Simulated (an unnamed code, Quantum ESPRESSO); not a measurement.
## NdH2 (Fm-3m): what goes wrong in a phonon run

What do faulty inputs do to a phonon run on NdH2 (Fm-3m)?

Main program and level: Quantum ESPRESSO 7.5; DFT PBEsol, scalar-relativistic, plane waves, PseudoDojo norm-conserving, 4f in core pseudopotentials.

### Step 1. Starting point

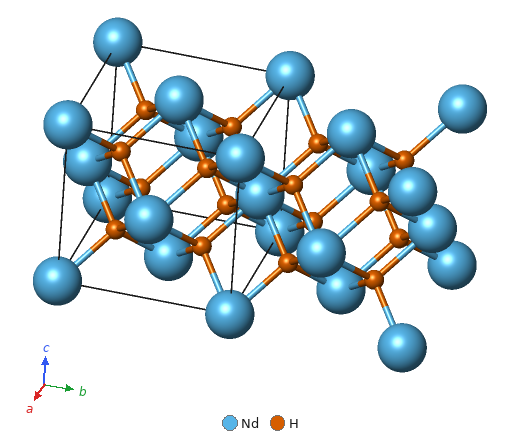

The starting structure, seen from a free direction (neodymium blue, hydrogen orange). 1×2×1 cells are drawn. This picture shows the conventional cell, with its axes. Some periodic images of atoms are drawn too.

### Step 2. Self-consistent run for the response

Perturbation theory inherits every error of the wavefunctions, so the threshold is set near the limit of the arithmetic. Occupations are smeared.

The input, scf.in:

```
 &control
    calculation='scf',
    prefix='x',
    outdir='./tmp',
    pseudo_dir='./pseudo',
    tprnfor=.true.,
    tstress=.true.,
 /
 &system
    ibrav=2,
    celldm(1)=10.24763189,
    nat=3,
    ntyp=2,
    ecutwfc=64.0,
    input_dft='pbesol',
    occupations='smearing',
    smearing='mv',
    degauss=0.02,
 /
 &electrons
    conv_thr=1.0d-12,
    mixing_beta=0.7,
    electron_maxstep=100,
 /
ATOMIC_SPECIES
 Nd    144.2420  Nd.upf
 H       1.0080  H.upf
ATOMIC_POSITIONS crystal
 Nd     0.000000000   0.000000000   0.000000000
 H      0.750000000   0.750000000   0.750000000
 H      0.250000000   0.250000000   0.250000000
K_POINTS automatic
 12 12 12 0 0 0
```

Launch:

```bash
$ OMP_NUM_THREADS=1 mpirun -n 4 pw.x -nk 4 -in scf.in > scf.out
```

The program printed:

```text
[banners, grids, parts of the stress and lines that vanish by symmetry left out]
Program PWSCF v.7.5
     IMPORTANT: XC functional enforced from input :
     Exchange-correlation= PBESOL
                           (   1   4  10   8   0   0   0)
[...]
kinetic-energy cutoff     =      64.0000  Ry
     charge density cutoff     =     256.0000  Ry
     scf convergence threshold =      1.0E-12
[...]
Exchange-correlation= PBESOL
                           (   1   4  10   8   0   0   0)
[...]
48 Sym. Ops., with inversion, found
[...]
number of k points=    72  Marzari-Vanderbilt smearing, width (Ry)=  0.0200
[...]
End of self-consistent calculation
[...]
the Fermi energy is     9.5531 ev
!    total energy              =     -78.73328899 Ry
[...]
convergence has been achieved in   9 iterations
[...]
atom    1 type  1   force =     0.00000000    0.00000000   -0.00000000
     atom    2 type  2   force =     0.00000000    0.00000000   -0.00000000
     atom    3 type  2   force =     0.00000000    0.00000000    0.00000000
     Total force =     0.000000     Total SCF correction =     0.000000
[...]
total   stress  (Ry/bohr**3)                   (kbar)     P=       -0.14
[...]
XML data file, charge density, pseudopotentials, collected wavefunctions

   JOB DONE.
```

Elapsed: 8.2 s, on 4 MPI ranks of Arm Neoverse V2, shared host; 33 s of CPU time.

Numbers from this step:

```yaml
volume_per_atom: 13.29 Å³
pressure: -0.01400 GPa
gap_on_the_k_mesh: 0 eV
```

The cell stands at -0.014 GPa, close enough for phonons.

### Step 3. Linear response at Γ

At q = 0 one unit cell holds all displacements; symmetry groups them into irreducible representations that are solved one by one. With smeared occupations no response to a homogeneous field can be asked.

The input, ph.in:

```
phonons
 &inputph
    prefix='x',
    outdir='./tmp',
    fildyn='g.dyn',
    tr2_ph=1.0d-18,
    alpha_mix(1)=0.4,
    nmix_ph=8,
 /
0.000000000 0.000000000 0.000000000
```

Launch:

```bash
$ OMP_NUM_THREADS=1 mpirun -n 4 ph.x -nk 4 -in ph.in > ph.out
```

The program printed:

```text
[banners, grids, parts of the stress and lines that vanish by symmetry left out]
[banner, memory and clock lines left out]
Program PHONON v.7.5

     ./tmp/x.save/

     IMPORTANT: XC functional enforced from input :
     Exchange-correlation= PBESOL
                           (   1   4  10   8   0   0   0)
     Any further DFT definition will be discarded
     Please, verify this is what you really want

     G-vector sticks info

     Reading collected, re-writing distributed wavefunctions in ./tmp/

     Number and degeneracy of irreps per q-point
       N         xq(1)         xq(2)         xq(3)   N irreps
       1   0.000000000   0.000000000   0.000000000       3
        3   3   3

     Calculation of q =    0.0000000   0.0000000   0.0000000

     phonons

     bravais-lattice index     =            2
     lattice parameter (alat)  =      10.2476  a.u.
     unit-cell volume          =     269.0361 (a.u.)^3
     number of atoms/cell      =            3
     number of atomic types    =            2
     kinetic-energy cut-off    =      64.0000  Ry
     charge density cut-off    =     256.0000  Ry
     convergence threshold     =      1.0E-18
     beta                      =       0.4000
     number of iterations used =            8
     Exchange-correlation= PBESOL
                           (   1   4  10   8   0   0   0)

     celldm(1)=   10.24763  celldm(2)=    0.00000  celldm(3)=    0.00000
     celldm(4)=    0.00000  celldm(5)=    0.00000  celldm(6)=    0.00000

     crystal axes: (cart. coord. in units of alat)
               a(1) = ( -0.5000  0.0000  0.5000 )
               a(2) = (  0.0000  0.5000  0.5000 )
               a(3) = ( -0.5000  0.5000  0.0000 )

     reciprocal axes: (cart. coord. in units 2 pi/alat)
               b(1) = ( -1.0000 -1.0000  1.0000 )
               b(2) = (  1.0000  1.0000  1.0000 )
               b(3) = ( -1.0000  1.0000 -1.0000 )

     Atoms inside the unit cell:

     Cartesian axes

     site n.  atom      mass           positions (alat units)
        1  Nd    144.2420   tau(    1) = (    0.00000    0.00000    0.00000  )
        2  H       1.0080   tau(    2) = (   -0.75000    0.75000    0.75000  )
        3  H       1.0080   tau(    3) = (   -0.25000    0.25000    0.25000  )

     Computing dynamical matrix for
                    q = (   0.0000000   0.0000000   0.0000000 )

     49 Sym.Ops. (with q -> -q+G )

     G cutoff =  680.9689  (  18643 G-vectors)     FFT grid: ( 40, 40, 40)

     number of k points=    72  Marzari-Vanderbilt smearing, width (Ry)=  0.0200
                       cart. coord. in units 2pi/alat
        k(    1) = (   0.0000000   0.0000000   0.0000000), wk =   0.0011574
        k(    2) = (  -0.0833333   0.0833333  -0.0833333), wk =   0.0092593
        k(    3) = (  -0.1666667   0.1666667  -0.1666667), wk =   0.0092593
        [... further k-points left out ...]

     PseudoPot. # 1 for Nd read from file:
     ./pseudo/Nd.upf
     Pseudo is Norm-conserving + core correction, Zval = 11.0
     Using radial grid of 1764 points,  7 beta functions with:
                l(1) =   0
                l(2) =   0
                l(3) =   1
                l(4) =   1
                l(5) =   2
                l(6) =   2
                l(7) =   3

     PseudoPot. # 2 for H  read from file:
     ./pseudo/H.upf
     Pseudo is Norm-conserving, Zval =  1.0
     Using radial grid of 1180 points,  3 beta functions with:
                l(1) =   0
                l(2) =   0
                l(3) =   1

     Mode symmetry, O_h (m-3m)  point group:

     Atomic displacements:
     There are    3 irreducible representations

     Representation     1      3 modes -  To be done

     Representation     2      3 modes -  To be done

     Representation     3      3 modes -  To be done

     Alpha used in Ewald sum =   2.6000

     Representation #   1 modes #   1   2   3

     Self-consistent Calculation
      thresh= 1.000E-02 alpha_mix =  0.400 |ddv_scf|^2 =  1.210E-08
      thresh= 1.100E-05 alpha_mix =  0.400 |ddv_scf|^2 =  1.921E-09
      thresh= 4.383E-06 alpha_mix =  0.400 |ddv_scf|^2 =  8.685E-12
      thresh= 2.947E-07 alpha_mix =  0.400 |ddv_scf|^2 =  1.220E-13
      thresh= 3.493E-08 alpha_mix =  0.400 |ddv_scf|^2 =  2.250E-14
      thresh= 1.500E-08 alpha_mix =  0.400 |ddv_scf|^2 =  3.038E-17
      thresh= 5.512E-10 alpha_mix =  0.400 |ddv_scf|^2 =  3.748E-18
      thresh= 1.936E-10 alpha_mix =  0.400 |ddv_scf|^2 =  6.512E-21

     End of self-consistent calculation

     Convergence has been achieved

     Representation #   2 modes #   4   5   6

     Self-consistent Calculation
      thresh= 1.000E-02 alpha_mix =  0.400 |ddv_scf|^2 =  3.423E-09
      thresh= 5.851E-06 alpha_mix =  0.400 |ddv_scf|^2 =  7.714E-10
      thresh= 2.777E-06 alpha_mix =  0.400 |ddv_scf|^2 =  1.428E-11
      thresh= 3.778E-07 alpha_mix =  0.400 |ddv_scf|^2 =  5.919E-13
      thresh= 7.694E-08 alpha_mix =  0.400 |ddv_scf|^2 =  2.625E-13
      thresh= 5.123E-08 alpha_mix =  0.400 |ddv_scf|^2 =  1.459E-15
[...]
End of self-consistent calculation

     Convergence has been achieved

     Representation #   3 modes #   7   8   9

     Self-consistent Calculation
[...]
thresh= 1.988E-05 alpha_mix =  0.400 |ddv_scf|^2 =  1.006E-09
      thresh= 3.171E-06 alpha_mix =  0.400 |ddv_scf|^2 =  3.344E-12
      thresh= 1.829E-07 alpha_mix =  0.400 |ddv_scf|^2 =  8.155E-13
      thresh= 9.030E-08 alpha_mix =  0.400 |ddv_scf|^2 =  2.097E-15
      thresh= 4.579E-09 alpha_mix =  0.400 |ddv_scf|^2 =  3.126E-17
      thresh= 5.591E-10 alpha_mix =  0.400 |ddv_scf|^2 =  1.395E-18
      thresh= 1.181E-10 alpha_mix =  0.400 |ddv_scf|^2 =  4.912E-21

     End of self-consistent calculation

     Convergence has been achieved

     Number of q in the star =    1
     List of q in the star:
          1   0.000000000   0.000000000   0.000000000

     Diagonalizing the dynamical matrix

     q = (    0.000000000   0.000000000   0.000000000 )

 **************************************************************************
     freq (    1) =      -0.144215 [THz] =      -4.810494 [cm-1]
     freq (    2) =      -0.144215 [THz] =      -4.810494 [cm-1]
     freq (    3) =      -0.144215 [THz] =      -4.810494 [cm-1]
     freq (    4) =      26.042663 [THz] =     868.689717 [cm-1]
     freq (    5) =      26.042663 [THz] =     868.689717 [cm-1]
     freq (    6) =      26.042663 [THz] =     868.689717 [cm-1]
     freq (    7) =      31.490174 [THz] =    1050.399130 [cm-1]
     freq (    8) =      31.490174 [THz] =    1050.399130 [cm-1]
     freq (    9) =      31.490174 [THz] =    1050.399130 [cm-1]
 **************************************************************************

     Mode symmetry, O_h (m-3m)  point group:

     freq (   1-   3) =         -4.8  [cm-1]   --> T_1u G_15  G_4- I
     freq (   4-   6) =        868.7  [cm-1]   --> T_1u G_15  G_4- I
     freq (   7-   9) =       1050.4  [cm-1]   --> T_2g G_25' G_5+ R
```

Wall time 1.9 min (4 MPI ranks); 7.7 min of CPU time.

Numbers from this step:

```yaml
largest_acoustic_frequency_at_the_zone_centre_before_the_sum_rule: -4.81 cm⁻¹
highest_optical_zone_centre_mode_no_lo_to_term: 1050 cm⁻¹
lowest_optical_zone_centre_mode: 868.7 cm⁻¹
```

The acoustic modes at Γ come out as far as 4.8 cm⁻¹ from zero, where they should vanish, a small numerical error.

### Step 4. Ground state: one k-point

Changes to scf.in since step 2:

```diff
@@ -20,5 +20,5 @@
  &electrons
-    conv_thr=1.0d-12,
+    conv_thr=1.0d-10,
     mixing_beta=0.7,
-    electron_maxstep=100,
+    electron_maxstep=60,
  /
@@ -32,2 +32,2 @@
 K_POINTS automatic
- 12 12 12 0 0 0
+ 1 1 1 0 0 0
```

Launch:

```bash
$ OMP_NUM_THREADS=1 mpirun -n 4 pw.x -nk 1 -in scf.in > scf.out
```

The program printed:

```text
[banners, grids, parts of the stress and lines that vanish by symmetry left out]
[banner, memory and clock lines left out]
Program PWSCF v.7.5

[...]
Exchange-correlation= PBESOL
                           (   1   4  10   8   0   0   0)
[...]
kinetic-energy cutoff     =      64.0000  Ry
     charge density cutoff     =     256.0000  Ry
     scf convergence threshold =      1.0E-10
[...]
Exchange-correlation= PBESOL
                           (   1   4  10   8   0   0   0)
[...]
48 Sym. Ops., with inversion, found
[...]
number of k points=     1  Marzari-Vanderbilt smearing, width (Ry)=  0.0200
[...]
End of self-consistent calculation
[...]
the Fermi energy is    10.5834 ev
!    total energy              =     -78.43788719 Ry
[...]
convergence has been achieved in   8 iterations
[...]
atom    1 type  1   force =     0.00000000    0.00000000    0.00000000
     atom    2 type  2   force =    -0.00000000   -0.00000000    0.00000000
     atom    3 type  2   force =     0.00000000    0.00000000   -0.00000000
     Total force =     0.000000     Total SCF correction =     0.000000
[...]
total   stress  (Ry/bohr**3)                   (kbar)     P=      288.83
[...]
XML data file, charge density, pseudopotentials, collected wavefunctions
```

Run time: 0.83 s. Hardware: 4 MPI ranks.

The run ended normally, but on settings that are not sound.

The fault: one k-point; the pressure is 28.88 GPa against -0.01400 GPa in the sound run.

One point can't stand for the zone of a small cell; the mesh has to be converged.

(Continued in part 2 of 2.)

[Host names and launcher messages were left out of these logs when they were recorded.]

[Logs are printed without paths, hosts, clocks, repeated set-up lines and the standing remarks that a program may print on its own settings, such as how far it seeks lower states.]

[Hosts, paths, dates, database ids (printed as entryN), source tags and the programs' standing remarks are cut or masked in the printed files.]
